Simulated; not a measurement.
# Geometry relaxation, with input and output: SiO₂ (part 1 of 2)

SiO₂ (12 atoms in the cell), computed with DFT, r2SCAN, plane-wave PAW, default files, scalar-relativistic, no spin polarisation.

The structure derives from a Materials Project entry. It belongs to a series of runs on one base structure; here: functional r2SCAN, ions relaxed at fixed cell. Figures and captions count atoms from 1; the log counts them from 0 in places.

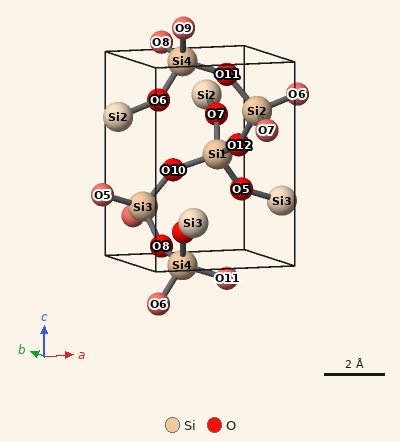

*The starting structure (ball-and-stick view of the cell of the calculation, seen slightly off an axis; neighbours outside the cell are drawn fainter; atoms are numbered from 1 in the order of the input).*

The input:
```yaml
crystal:
  lattice:
    - [4.99264721, 0.0, 0.0]
    - [0.0, 4.99264721, 0.0]
    - [0.0, 0.0, 6.93392642]
  atoms:
    - { symbol: Si, position: [0.6986584, 0.6986584, 0.5] }
    - { symbol: Si, position: [0.8013416, 0.1986584, 0.75] }
    - { symbol: Si, position: [0.1986584, 0.8013416, 0.25] }
    - { symbol: Si, position: [0.3013416, 0.3013416, 0.0] }
    - { symbol: O, position: [0.89356859, 0.76138645, 0.32010849] }
    - { symbol: O, position: [0.10643141, 0.23861355, 0.82010849] }
    - { symbol: O, position: [0.76138645, 0.89356859, 0.67989151] }
    - { symbol: O, position: [0.26138645, 0.60643141, 0.07010849] }
    - { symbol: O, position: [0.23861355, 0.10643141, 0.17989151] }
    - { symbol: O, position: [0.39356859, 0.73861355, 0.42989151] }
    - { symbol: O, position: [0.60643141, 0.26138645, 0.92989151] }
    - { symbol: O, position: [0.73861355, 0.39356859, 0.57010849] }
kpoints:
  mp_grid: { grid: [6, 6, 4] }
scf:
  occupations: { method: fermi_dirac, width: 0.01 }
hamiltonian:
  xc: r2scan
  pseudopotentials: { kind: paw }
output:
  forces: true
  stress: true
  populations: true
  efg: { quadrupole_moments_barn: { O: -0.02558 }, contact_densities: true }
relax:
  f_tol: 0.02
  max_steps: 60
```

Command:
```bash
dft run input.yaml --threads 1 --pin off --max-ram 3072MiB --backend cpu --events-out ev --progress --plain --runs-dir out
```

Log:
```
Warning: output.stress: scf.convergence.dr2_threshold = 1e-7 eV (the SCF's general default) is looser than the 1.2e-9 eV advised for a printed stress (1e-10 eV for each atom of the cell: 12). What an SCF threshold leaves in a stress goes as its square root, and in the free energy as the threshold itself, and one threshold admits the most on a small cell: of the crystals measured, under no hybrid functional and no lock of the moments, on runs that ended without the residual-converged pass, on stresses that held no estimate of that error, the worst erred by over 100 MPa in a component at 1e-7 eV an atom and by under 5 at 1e-10. Every solve of this run answers to scf.convergence.dr2_threshold, and the tensor of one is reported: a single SCF on the reported geometry and on this run's grids (its basis.xc_grid and basis.ecutrho_ratio typed), with scf.convergence.dr2_threshold at 1.2e-9 eV or tighter, prints it and tightens no other solve. Else set scf.convergence.dr2_threshold to 1.2e-9 eV or tighter. The threshold is an SCF's pass mark: one that does not reach it within its budget of iterations ends unconverged, or closes short of it on a stop that the run arms, and scf.convergence.dr2_threshold's page says what that costs each kind of run
Engine: dft, aarch64-unknown-linux-gnu
Pseudopotentials: kind: paw
Pseudopotential: Si, paw, valence charge 4, recommended cutoff 500 eV (meta_gga), Si.paw
Pseudopotential: O, paw, valence charge 6, recommended cutoff 500 eV (meta_gga), O.paw
Functional definition: r2SCAN
  parameter k0 = 0.174
  parameter k1 = 0.065
  parameter a1 = 4.9479
  exchange = r2scan_x(k0 = k0, k1 = k1, a1 = a1)
  correlation = r2scan_c
Crystal: 12 atoms, lattice volume = 172.839 Å³
Basis set: ecut = 500 eV, 4373 PW (Γ), exchange–correlation on 160×160×216 points (64 copies of the dense FFT grid, shifted against one another)
Bands: 44, of which v1, the nominal top of the filled ones, is band 32 counted from 1 (31 counted from 0)
Symmetry: 8 space group operations
Space group: P41212 (ITA 92), of the structure as read, at distance tolerance 5.6e-5 Å
k-points: 30 of 144 (time reversal used)
Non-local potential: Si, projectors of the file, l = 0: 2, l = 1: 2, l = 2: 2
Non-local potential: O, projectors of the file, l = 0: 2, l = 1: 2, l = 2: 1
PAW form: soft (Blöchl's): semilocal exchange-correlation on the pseudo side does not see the compensation charge
PAW frozen core: Si, regenerated for the run's functional (the file was generated under x = pbe(κ = 0.804, μ = 0.2195149727645171), c = pbe(β = 0.06672455060314922))
PAW frozen core: O, regenerated for the run's functional (the file was generated under x = pbe(κ = 0.804, μ = 0.2195149727645171), c = pbe(β = 0.06672455060314922))
PAW one-centre angular grid: Si, 302 points (default); XC on 160 Gauss nodes
PAW one-centre angular grid: O, 302 points (default); XC on 160 Gauss nodes
Initial density: superposition of atomic densities (neutral atoms: chi_scale 0, normalization atom), corrected by the library's trained network
Initial wavefunctions: pseudopotential atomic-orbital guess
Functional: x = r2scan, c = r2scan; τ floored in thin density (d = 2e-4 eV/Å³)
SCF iter   1: F=—  HF=-7119.971312 eV  |F-HF|=—  |Δ(HF+E_count)|=         —  Δρ=6.98e-3  dr2=8.36e-2  dr2_τ=1.06e0  ethr=1.77e-3  ⟨swp⟩=7.4  Hψ=6693  notcnv=0  defer=17
preconditioner: auto → Resta (q_TF=auto, 2.312 Å⁻¹)  ε∞=2.6  [insulator: Δε(μ)=6.381 eV  Ē_g=17.933 eV  σ=0.010 eV  W_gap=1.00  n_scr=36 (ndim 8)  ℏωp=22.6 eV  f_vac=0.227  D(μ)=0.00/eV (n_scr^D=0)  ε∞_Penn≈2.6]
SCF iter   2: F=—  HF=-7120.307395 eV  |F-HF|=—  |Δ(HF+E_count)|=   3.36e-1  Δρ=4.46e-3  dr2=2.20e-2  dr2_τ=1.96e-3  ethr=1.31e-4  ⟨swp⟩=3.5  Hψ=2963  notcnv=0  defer=154
SCF iter   3: F=—  HF=-7120.305002 eV  |F-HF|=—  |Δ(HF+E_count)|=   2.39e-3  Δρ=6.70e-4  dr2=7.22e-4  dr2_τ=2.01e-4  ethr=3.43e-5  ⟨swp⟩=2.0  Hψ=2092  notcnv=0  defer=154
SCF iter   4: F=—  HF=-7120.304999 eV  |F-HF|=—  |Δ(HF+E_count)|=   2.85e-6  Δρ=1.80e-4  dr2=2.65e-5  dr2_τ=3.19e-6  ethr=1.13e-6  ⟨swp⟩=2.2  Hψ=2305  notcnv=0  defer=154
iter 5 did not close the SCF: its close was put off for the readings that it lacked (scf_convergence_deferred on its scf_iter line)
SCF iter   5: F=-7120.305005 eV  HF=-7120.305008 eV  |F-HF|=3.03e-6  |Δ(HF+E_count)|=   9.33e-6  Δρ=7.60e-5  dr2=9.60e-6  dr2_τ=3.85e-7  ethr=4.14e-8  ⟨swp⟩=2.0  Hψ=2126  notcnv=0  defer=154
SCF iter   6: F=-7120.305008 eV  HF=-7120.305008 eV  |F-HF|=3.46e-7  |Δ(HF+E_count)|=   2.50e-8  Δρ=2.85e-5  dr2=1.42e-6  dr2_τ=2.23e-8  ethr=1.50e-8  ⟨swp⟩=2.0  Hψ=4249  notcnv=0
SCF 1 converged in 6 iterations: F = -7120.305008 eV  dr2 = 1.42e-6
  greatest PAW one-centre occupation: 0.869 electrons in one spin orbital (limit 2), on the O atom at site 10 (counted from 0), in its partial waves of l = 0
relax step   1: F+E_penalty+E_count = -7120.30500781 eV  Δ(F+E_penalty+E_count) = +0.000e0 eV  max|allowed force component| = 2.429e-2 eV/Å  Δτ_max = 0.0000 Å  (6 SCF iters, dr2 threshold 1.00e-5 eV, accepted)
Initial density: handed on by an earlier stage of this run
Initial wavefunctions: those handed on with the density
iter 1 solved again at ethr=1.22e-8 eV; its pass at ethr=3.10e-3 eV (dr2=7.84e-6 eV) is discarded
SCF iter   1: F=—  HF=-7120.305106 eV  |F-HF|=—  |Δ(HF+E_count)|=         —  Δρ=7.00e-5  dr2=7.27e-6  dr2_τ=4.95e-5  ethr=1.22e-8  ⟨swp⟩=2.7  Hψ=4367  notcnv=0  defer=154
preconditioner: auto → Resta (q_TF=auto, 2.312 Å⁻¹)  ε∞=2.6  [insulator: Δε(μ)=6.335 eV  Ē_g=17.848 eV  σ=0.010 eV  W_gap=1.00  n_scr=36 (ndim 8)  ℏωp=22.6 eV  f_vac=0.228  D(μ)=0.00/eV (n_scr^D=0)  ε∞_Penn≈2.6]
SCF iter   2: F=—  HF=-7120.305105 eV  |F-HF|=—  |Δ(HF+E_count)|=   1.31e-6  Δρ=3.85e-5  dr2=2.35e-6  dr2_τ=9.47e-8  ethr=1.14e-8  ⟨swp⟩=2.0  Hψ=2119  notcnv=0  defer=154
SCF iter   3: F=-7120.305104 eV  HF=-7120.305104 eV  |F-HF|=5.89e-9  |Δ(HF+E_count)|=   2.57e-7  Δρ=8.80e-6  dr2=8.18e-8  dr2_τ=1.29e-8  ethr=1.56e-10  ⟨swp⟩=4.0  Hψ=5490  notcnv=0
SCF 2 converged in 3 iterations: F = -7120.305104 eV  dr2 = 8.18e-8
  greatest PAW one-centre occupation: 0.869 electrons in one spin orbital (limit 2), on the O atom at site 11 (counted from 0), in its partial waves of l = 0
relax step   2: F+E_penalty+E_count = -7120.30510428 eV  Δ(F+E_penalty+E_count) = -9.647e-5 eV  max|allowed force component| = 2.121e-2 eV/Å  Δτ_max = 0.0005 Å  (3 SCF iters, accepted)
SCF iter   1: F=—  HF=-7120.305201 eV  |F-HF|=—  |Δ(HF+E_count)|=         —  Δρ=3.92e-4  dr2=2.02e-4  dr2_τ=2.10e-3  ethr=2.77e-6  ⟨swp⟩=3.0  Hψ=3172  notcnv=0  defer=154
preconditioner: auto → Resta (q_TF=auto, 2.312 Å⁻¹)  ε∞=2.6  [insulator: Δε(μ)=6.331 eV  Ē_g=17.839 eV  σ=0.010 eV  W_gap=1.00  n_scr=36 (ndim 8)  ℏωp=22.6 eV  f_vac=0.228  D(μ)=0.00/eV (n_scr^D=0)  ε∞_Penn≈2.6]
SCF iter   2: F=—  HF=-7120.305240 eV  |F-HF|=—  |Δ(HF+E_count)|=   3.90e-5  Δρ=2.02e-4  dr2=6.35e-5  dr2_τ=1.99e-6  ethr=3.16e-7  ⟨swp⟩=2.0  Hψ=2606  notcnv=0  defer=154
SCF iter   3: F=—  HF=-7120.305216 eV  |F-HF|=—  |Δ(HF+E_count)|=   2.40e-5  Δρ=6.88e-5  dr2=4.61e-6  dr2_τ=1.27e-6  ethr=9.93e-8  ⟨swp⟩=2.0  Hψ=1929  notcnv=0  defer=154
SCF iter   4: F=—  HF=-7120.305216 eV  |F-HF|=—  |Δ(HF+E_count)|=   7.75e-8  Δρ=2.47e-5  dr2=5.31e-7  dr2_τ=4.93e-8  ethr=7.20e-9  ⟨swp⟩=2.0  Hψ=1907  notcnv=0  defer=154
SCF iter   5: F=—  HF=-7120.305217 eV  |F-HF|=—  |Δ(HF+E_count)|=   3.55e-7  Δρ=1.33e-5  dr2=2.43e-7  dr2_τ=3.22e-8  ethr=1.56e-10  ⟨swp⟩=5.0  Hψ=5037  notcnv=0
SCF iter   6: F=-7120.305216 eV  HF=-7120.305217 eV  |F-HF|=5.54e-9  |Δ(HF+E_count)|=   6.25e-8  Δρ=3.58e-6  dr2=1.73e-8  dr2_τ=7.67e-10  ethr=1.56e-10  ⟨swp⟩=2.9  Hψ=4698  notcnv=0
SCF 3 converged in 6 iterations: F = -7120.305216 eV  dr2 = 1.73e-8
relax step   3: F+E_penalty+E_count = -7120.30521650 eV  Δ(F+E_penalty+E_count) = -1.122e-4 eV  max|allowed force component| = 2.681e-2 eV/Å  Δτ_max = 0.0024 Å  (6 SCF iters, accepted)
SCF iter   1: F=—  HF=-7120.305317 eV  |F-HF|=—  |Δ(HF+E_count)|=         —  Δρ=1.91e-4  dr2=4.93e-5  dr2_τ=3.14e-4  ethr=3.93e-7  ⟨swp⟩=2.0  Hψ=2967  notcnv=0  defer=154
preconditioner: auto → Resta (q_TF=auto, 2.312 Å⁻¹)  ε∞=2.6  [insulator: Δε(μ)=6.331 eV  Ē_g=17.841 eV  σ=0.010 eV  W_gap=1.00  n_scr=36 (ndim 8)  ℏωp=22.6 eV  f_vac=0.228  D(μ)=0.00/eV (n_scr^D=0)  ε∞_Penn≈2.6]
SCF iter   2: F=—  HF=-7120.305306 eV  |F-HF|=—  |Δ(HF+E_count)|=   1.19e-5  Δρ=9.84e-5  dr2=1.37e-5  dr2_τ=5.10e-7  ethr=7.71e-8  ⟨swp⟩=2.2  Hψ=2466  notcnv=0  defer=154
SCF iter   3: F=-7120.305301 eV  HF=-7120.305301 eV  |F-HF|=1.34e-7  |Δ(HF+E_count)|=   4.17e-6  Δρ=2.35e-5  dr2=4.79e-7  dr2_τ=1.24e-7  ethr=8.56e-10  ⟨swp⟩=4.0  Hψ=5792  notcnv=0
SCF 4 converged in 3 iterations: F = -7120.305301 eV  dr2 = 4.79e-7
relax step   4: F+E_penalty+E_count = -7120.30530125 eV  Δ(F+E_penalty+E_count) = -8.476e-5 eV  max|allowed force component| = 7.964e-4 eV/Å  Δτ_max = 0.0009 Å  (3 SCF iters, dr2 threshold 5.48e-7 eV, accepted)
iter 1 solved again at ethr=7.50e-10 eV; its pass at ethr=3.10e-3 eV (dr2=4.80e-7 eV) is discarded
SCF iter   1: F=—  HF=-7120.305301 eV  |F-HF|=—  |Δ(HF+E_count)|=         —  Δρ=2.35e-5  dr2=4.80e-7  dr2_τ=1.24e-7  ethr=7.50e-10  ⟨swp⟩=1.0  Hψ=3360  notcnv=0  defer=154
SCF iter   2: F=-7120.305301 eV  HF=-7120.305301 eV  |F-HF|=1.22e-8  |Δ(HF+E_count)|=   1.56e-8  Δρ=9.15e-6  dr2=5.86e-8  dr2_τ=1.01e-8  ethr=1.56e-10  ⟨swp⟩=3.0  Hψ=5194  notcnv=0
SCF 5 converged in 2 iterations: F = -7120.305301 eV  dr2 = 5.86e-8
relax step   5: F+E_penalty+E_count = -7120.30530141 eV  Δ(F+E_penalty+E_count) = -1.621e-7 eV  max|allowed force component| = 7.575e-4 eV/Å  Δτ_max = 0.0000 Å  (2 SCF iters, accepted)
NSCF: frozen V_eff on 30 k-points
the band table was solved once a step of the walk had ended and its energy, with any forces and stress, was formed, with the checks that follow a solve (7300 applications of the Hamiltonian). They found nothing against the state; the energy, forces and stress were not computed again (output.eigenvalues in the input reference)
iter 1 solved again at ethr=9.16e-11 eV; its pass at ethr=3.10e-3 eV (dr2=5.86e-8 eV) is discarded
SCF iter   1: F=—  HF=-7120.305301 eV  |F-HF|=—  |Δ(HF+E_count)|=         —  Δρ=9.15e-6  dr2=5.86e-8  dr2_τ=1.01e-8  ethr=9.16e-11  ⟨swp⟩=1.0  Hψ=3840  notcnv=0
preconditioner: auto → Resta (q_TF=auto, 2.312 Å⁻¹)  ε∞=2.6  [insulator: Δε(μ)=6.331 eV  Ē_g=17.840 eV  σ=0.010 eV  W_gap=1.00  n_scr=36 (ndim 8)  ℏωp=22.6 eV  f_vac=0.228  D(μ)=0.00/eV (n_scr^D=0)  ε∞_Penn≈2.6]
SCF iter   2: F=-7120.305301 eV  HF=-7120.305301 eV  |F-HF|=8.71e-9  |Δ(HF+E_count)|=   1.05e-8  Δρ=4.53e-6  dr2=1.54e-8  dr2_τ=1.37e-9  ethr=9.16e-11  ⟨swp⟩=4.0  Hψ=3936  notcnv=0
SCF 6 converged in 2 iterations: F = -7120.305301 eV  dr2 = 1.54e-8
  greatest PAW one-centre occupation: 0.869 electrons in one spin orbital (limit 2), on the O atom at site 8 (counted from 0), in its partial waves of l = 0
```

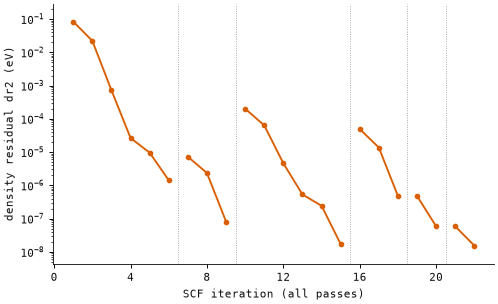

*Convergence of the self-consistent field: density residual dr2 against the SCF iteration. Dotted lines part the SCF passes that the log prints in full.*

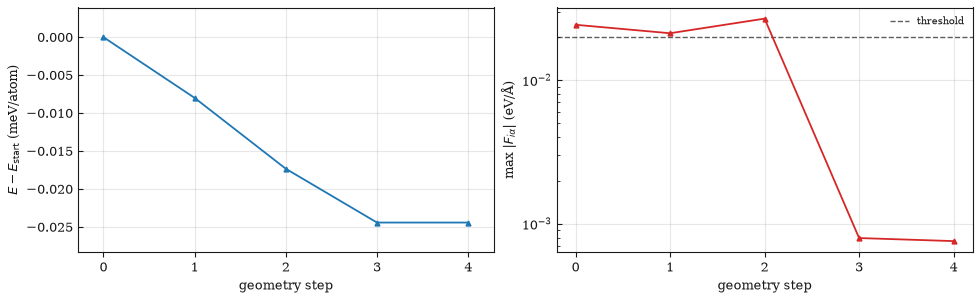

*Progress of the relaxation, step by step (the first geometry is step 0 here and step 1 in the log).*

No atom moves by more than 0.005 Å. The cell stays as it was. The space group stays P4_12_12 (No. 92). The energy falls by next to nothing (0.0 meV per atom) in 4 geometry steps. The largest force component goes from 0.024 to 0.00076 eV/Å. (Atoms are counted from 1 in the order of the input.)

```
NSCF: frozen V_eff on 30 k-points
the band table was solved once a step of the walk had ended and its energy, with any forces and stress, was formed, with the checks that follow a solve (5895 applications of the Hamiltonian). They found nothing against the state; the energy, forces and stress were not computed again (output.eigenvalues in the input reference)
SCF converged after 2 iterations
Free energy (F): -7120.305301 eV
Harris-Foulkes:  -7120.305301 eV  (|F-HF|=8.71e-9)
Internal energy: -7120.305301 eV  (E = F + TS)
E sigma→0 (E₀):  -7120.305301 eV
Fermi energy:    4.063779 eV
--- Per-component energies (eV) ---
  E_band       = -403.516073
  E_kinetic    = 1620.361248
  E_local      = -4516.292661  (includes V_loc(G=0)·N_el)
  E_nonlocal   = 471.985514
  E_hartree    = 1665.564151
  E_xc         = -800.080722
  E_vxc        = -1059.384188  (∫ρ·V_xc dr)
  E_paw        = -3367.634341  (= ΣΔE_a)
  E_vpaw       = -318.268833  (= ΣTr[D̂ρ^β])
  E_aug_tail   = 0.008535  (compensation charges beyond the density's cutoff)
  E_vtau       = 66.947935  (kinetic-family band-sum trace: ∫τ·v_τ [+ j·A + Jᵃ·Aᵃ] dr)
  E_ewald      = -2193.655767
  E_core_change = -0.561259  (= ΣΔE_core)
  E_smearing   = -0.000000  (= −TS)
  E_closure    = -0.000000  (closes the sum)
  Σ components = -7120.305301   (vs F -7120.305301, Δ=0.00e0)
--- Forces (eV/Å), atoms counted from 1 ---
  atom   1  Si    -0.00043446    -0.00043446    -0.00000000
  atom   2  Si     0.00043446    -0.00043446     0.00000000
  atom   3  Si    -0.00043446     0.00043446     0.00000000
  atom   4  Si     0.00043446     0.00043446     0.00000000
  atom   5  O      0.00056090    -0.00075065    -0.00028683
  atom   6  O     -0.00056090     0.00075065    -0.00028683
  atom   7  O     -0.00075065     0.00056090     0.00028683
  atom   8  O     -0.00075065    -0.00056090    -0.00028683
  atom   9  O      0.00075065    -0.00056090     0.00028683
  atom  10  O      0.00056090     0.00075065     0.00028683
  atom  11  O     -0.00056090    -0.00075065     0.00028683
  atom  12  O      0.00075065     0.00056090    -0.00028683
  max |Σ_I F_I| component: 8.78e-18 eV/Å
```

Run time: the run behind this (12 atoms in its input) needed 5.9 min of wall time on one thread of Arm Neoverse N1, with a peak memory of 0.88 GiB. The host was shared, so the time is rough. The program was a development build.
